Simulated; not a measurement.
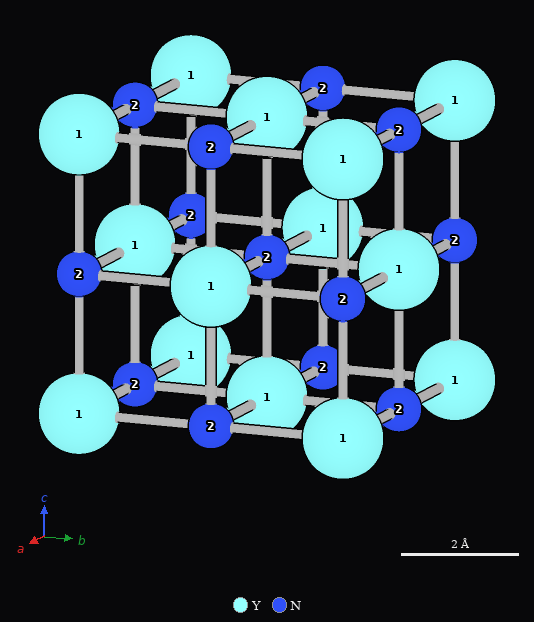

The structure (ball-and-stick view of the cell 4 times as large as that of the calculation, set on its symmetry axes, seen slightly off an axis; atoms are numbered from 1 in the order of the input).

YN: single-point calculation

- system: YN (Fm-3m, 2 atoms in the cell)
- method: DFT PBE, spin-orbit coupling, plane waves, PAW

The structure derives from an entry of the Crystallography Open Database. Figures and captions count atoms from 1; the log counts them from 0 in places.

### What the program printed
```
Warning: checkpoint.read: basis.xc_grid differs: saved 2, current 1 (points along each axis for each point of the dense box; where the key is left out runs that use forces, runs that use the stress, dielectric runs by a finite field, finite-displacement phonons, runs of phonons.displacement_patterns under a GGA or a meta-GGA, phonons by method: dfpt, dielectric runs by the response, runs on support functions, runs on PAW files under a meta-GGA or a hybrid on one, runs at kind: all_electron or under a hybrid on a GGA, runs under a text's formulas of a gradient, and runs on PAW files that evaluate rPW86 or Becke's exchange or LYP's correlation can take a finer level, which can go by the root key accuracy; a number is taken as typed: the saved number, typed, holds this deck to the state's level, where the deck is accepted there); the SCF iterates at this deck's level from the saved density; a trajectory continued from that state goes on on another energy surface; basis.xc_grid: 2, typed and accepted, keeps it on the saved one
Engine: dft, aarch64-unknown-linux-gnu
Pseudopotentials: kind: paw_fr
Pseudopotential: Y, paw_fr, valence charge 11, recommended cutoff 420 eV (normal), Y.paw#standard-fr
Pseudopotential: N, paw_fr, valence charge 5, recommended cutoff 420 eV (normal), N.paw#standard-fr
Functional definition: PBE
  parameter kappa = 0.804
  parameter beta = 0.06672455060314922
  exchange = pbe_x(kappa = kappa, mu = beta*pi^2/3)
  correlation = pbe_c(beta = beta)
non-collinear run that drives no moment, with spin-orbit: no starting moment large enough to seed its density (crystal.atoms[].spin), no starting occupations that ask for one, no magnetisation constraint and no magnetic field, so the semilocal B_xc is pinned to zero
Crystal: 2 atoms, lattice volume = 29.518 Å³
Basis set: ecut = 420 eV, 561 PW (Γ)
Bands: 24, of which v1, the nominal top of the filled ones, is band 16 counted from 1 (15 counted from 0)
Symmetry: 48 space group operations + 48 with time reversal
Magnetic group: BNS 225.117 (UNI 1619), of the structure as read, at distance tolerance 3.1e-5 Å
k-points: 72 of 1728
Projection manifold: j_resolved (fully-relativistic pseudo-atomic orbitals)
Non-local potential: Y, projectors of the file, l = 0: 3, l = 1: 4, l = 2: 4, l = 3: 2
Non-local potential: N, projectors of the file, l = 0: 2, l = 1: 4, l = 2: 2
PAW form: soft (Blöchl's): semilocal exchange-correlation on the pseudo side does not see the compensation charge
PAW one-centre angular grid: Y, 590 points (default); XC on 64 Gauss nodes
PAW one-centre angular grid: N, 110 points (default); XC on 64 Gauss nodes
Initial density: read from a saved state, or passed on in memory by an earlier SCF of this step, an earlier step, the calling program or the single point that the run made first
Initial wavefunctions: pseudopotential atomic-orbital guess
Functional: x = pbe(κ = 0.804, μ = 0.2195149727645171), c = pbe(β = 0.06672455060314922)
iter 1 solved again at ethr=1.21e-7 eV; its pass at ethr=3.10e-3 eV (dr2=1.94e-5 eV) is discarded
SCF iter   1: F=—  HF=-4236.806355 eV  |F-HF|=—  |Δ(HF+E_count)|=         —  Δρ=4.09e-6  dr2=1.54e-9  dr2_m=0.00e0 (ungated)  ethr=1.21e-7  |M|=0.00e0 ∫|m|=0.00e0 μB  |m|>n=0.0e0 m-floor=0.0e0 τ_xc=0.0e0  β_m=0.30  ⟨swp⟩=3.1  Hψ=6839  notcnv=0
eigensolver tolerance schedule: the retry pair's looser diagonalisation over-reported the residual by 12588.10 of it (diagonalisation noise at 0.97 of the residual, at the tolerance the schedule requests for it); recorded, not acted on — ethr = c·dr2/N_el stays at c = 1.0e-1
preconditioner: auto → none  [insulator: Δε(μ)=0.194 eV  Ē_g=16.961 eV  σ=0.010 eV  W_gap=1.00  n_scr=8 (ndim 8)  ℏωp=25.6 eV  f_vac=0.000  D(μ)=0.00/eV (n_scr^D=0)  ε∞_Penn≈3.3]
SCF iter   2: F=-4236.806355 eV  HF=-4236.806355 eV  |F-HF|=8.44e-10  |Δ(HF+E_count)|=   5.48e-9  Δρ=2.80e-6  dr2=7.19e-10  dr2_m=0.00e0 (ungated)  ethr=9.63e-12  |M|=0.00e0 ∫|m|=0.00e0 μB  |m|>n=0.0e0 m-floor=0.0e0 τ_xc=0.0e0  ⟨swp⟩=3.9  Hψ=2483  notcnv=0
SCF 1 converged in 2 iterations: F = -4236.806355 eV  dr2 = 7.19e-10
  greatest PAW one-centre occupation: 0.993 electrons in one spin orbital (limit 2), on the Y atom at site 0 (counted from 0), in its partial waves of l = 0
NSCF: frozen V_eff on 16 k-points
NSCF: frozen V_eff on 16 k-points
NSCF: frozen V_eff on 14 k-points
NSCF: frozen V_eff on 5 k-points
NSCF: frozen V_eff on 5 k-points
NSCF: frozen V_eff on 5 k-points
NSCF: frozen V_eff on 5 k-points
NSCF: frozen V_eff on 5 k-points
NSCF: frozen V_eff on 3 k-points
NSCF: frozen V_eff on 3 k-points
SCF converged after 2 iterations
Magnetization: |M| = 0.0000 μB,  M = (+0.0000, +0.0000, +0.0000) μB
Absolute magnetization: 0.0000 μB (∫|m|)
  site 0: m = (+0.0000, +0.0000, +0.0000) μB, |m| = 0.0000 μB  (R = 1.01 Å)
  site 1: m = (+0.0000, +0.0000, +0.0000) μB, |m| = 0.0000 μB  (R = 1.01 Å)
Free energy (F): -4236.806355 eV
Harris-Foulkes:  -4236.806355 eV  (|F-HF|=8.44e-10)
Internal energy: -4236.806355 eV  (E = F + TS)
E sigma→0 (E₀):  -4236.806355 eV
Fermi energy:    11.940926 eV
--- Per-component energies (eV) ---
  E_band       = -52.594942
  E_kinetic    = 436.865213
  E_local      = -609.183066  (includes V_loc(G=0)·N_el)
  E_nonlocal   = 94.514458
  E_hartree    = 187.564656
  E_xc         = -235.553469
  E_vxc        = -278.276570  (∫ρ·V_xc dr)
  E_paw        = -2952.699088  (= ΣΔE_a)
  E_vpaw       = -71.644476  (= ΣTr[D̂ρ^β])
  E_aug_tail   = 0.000096  (compensation charges beyond the density's cutoff)
  E_ewald      = -1158.315155
  E_smearing   = -0.000000  (= −TS)
  E_closure    = -0.000000  (closes the sum)
  Σ components = -4236.806355   (vs F -4236.806355, Δ=0.00e0)
--- Band table (eV; the first three rows and the last of 72) ---
  k-point 0: bands = ["-29.0032", "-29.0032", "-9.6747", "-9.6747", "-8.2048", "-8.2048", "-8.2048", "-8.2048", "-1.0368", "-1.0368", "11.7890", "11.7890", "11.8442", "11.8442", "11.8442", "11.8442", "14.9394", "14.9394", "14.9394", "14.9394", "14.9935", "14.9935", "15.9034", "15.9034"]
  k-point 1: bands = ["-28.9957", "-28.9957", "-9.7024", "-9.7024", "-8.2666", "-8.2666", "-8.2106", "-8.2106", "-0.9190", "-0.9190", "11.3722", "11.3722", "11.5719", "11.5719", "11.5997", "11.5997", "15.0079", "15.0079", "15.1126", "15.1126", "15.1490", "15.1490", "16.3178", "16.3178"]
  k-point 2: bands = ["-28.9749", "-28.9749", "-9.7843", "-9.7843", "-8.4190", "-8.4190", "-8.2262", "-8.2262", "-0.6033", "-0.6033", "10.4231", "10.4231", "11.0384", "11.0384", "11.0566", "11.0566", "15.1470", "15.1470", "15.5792", "15.5792", "15.6060", "15.6060", "17.2681", "17.2681"]
  k-point 71: bands = ["-28.8518", "-28.8518", "-10.1312", "-10.1312", "-8.8107", "-8.8107", "-8.6855", "-8.6855", "-0.1450", "-0.1450", "9.7008", "9.7008", "10.2158", "10.2158", "10.3433", "10.3433", "15.7929", "15.7929", "15.8225", "15.8225", "19.0360", "19.0360", "19.6820", "19.6820"]
```

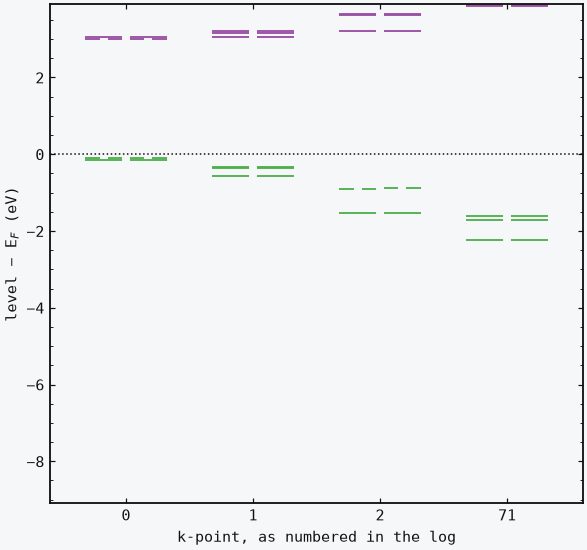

Kohn–Sham levels near the Fermi level (dotted) at the few k-points that the log prints; levels within 0.02 eV of each other stand side by side. Among these points the highest filled and lowest empty levels are 3.10 eV apart; the gap on the full mesh, 0.19 eV, has an edge at a point that isn't printed.

This output came from the following input.

### Input file
```yaml
crystal:
  lattice:
    - [0.0, 2.4529315382, 2.4529315382]
    - [2.4529315382, 0.0, 2.4529315382]
    - [2.4529315382, 2.4529315382, 0.0]
  atoms:
    - { symbol: "Y", position: [0.0, 0.0, 0.0] }
    - { symbol: "N", position: [0.5, 0.5, 0.5] }
basis:
  ecutwfc: 420
kpoints:
  mp_grid: { grid: [12, 12, 12] }
  band_path: { path: [VBM, CBM], npoints: 2 }
hamiltonian:
  xc: pbe
scf:
  occupations: { method: gaussian, width: 0.01 }
output:
  forces: false
  stress: false
  eigenvalues: true
magnetization:
  noncollinear: true
  spin_orbit: true
checkpoint:
  read: start.run
  write: ck
  compress: false
  write_wavefunctions: false
  write_every: 100000
```

Run as:
```bash
dft run input.yaml --threads 1 --pin off --max-ram 2560MiB --backend cpu --events-out ev --progress --plain --runs-dir out
```

### Results in brief

```json
{"quantity": "outcome", "value": "converged"}
{"quantity": "space group (tolerance 0.01 Å)", "value": "Fm-3m (225)"}
{"quantity": "electrons treated", "value": "16"}
{"quantity": "free energy", "value": "−4236.8064 eV"}
{"quantity": "Fermi energy", "value": "11.941 eV"}
{"quantity": "gap on the k-point mesh", "value": "0.19 eV"}
{"quantity": "gap on the band path", "value": "0.19 eV"}
{"quantity": "net moment of the cell", "value": "0.00 μB"}
{"quantity": "integrated absolute moment", "value": "0.00 μB"}
{"quantity": "hardware", "value": "1 thread of an Arm (aarch64) CPU, shared host"}
{"quantity": "wall time", "value": "11 s"}
{"quantity": "peak memory", "value": "0.38 GiB"}
```
